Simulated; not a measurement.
# Atoms in KMgH₃

KMgH₃ (space group Pm3̄m, No. 221), a = 3.915 Å. This is the relaxed structure, by LDA.

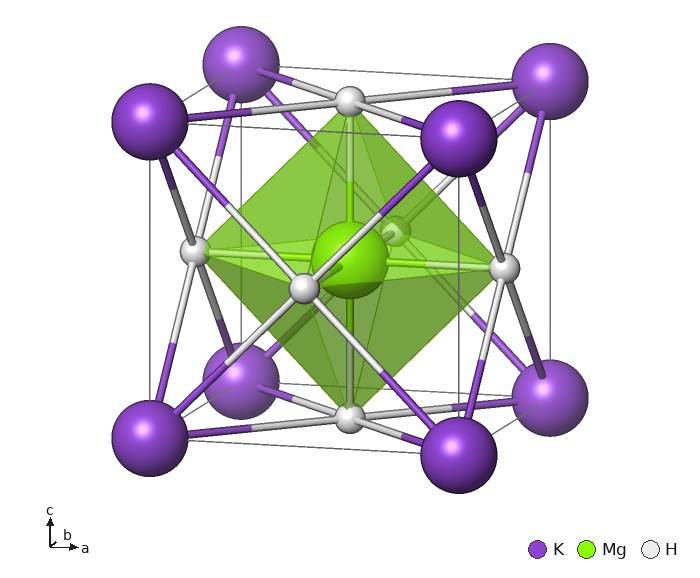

The Mg atoms sit inside the shaded polyhedra. The frame is the conventional cell.

Each K has twelve H neighbours, 2.77 Å away, at the corners of a regular cuboctahedron. Each Mg has six H neighbours, 1.96 Å away, at the corners of a regular octahedron. The KH₁₂ cuboctahedra share faces and corners with one another. The MgH₆ octahedra share corners with one another. Each H is bound to four K and two Mg. The bonds link all atoms into one three-dimensional net.

With 1 formula unit in a cell of 60.0 Å³ the density is 1.84 g/cm³.

Cost of the run (cell relaxation, LDA, KMgH3, 5 atoms, k-mesh 6×6×6, cutoff 1142.9 eV): 18 s of wall time on 4 threads of Arm Neoverse N1, shared host.
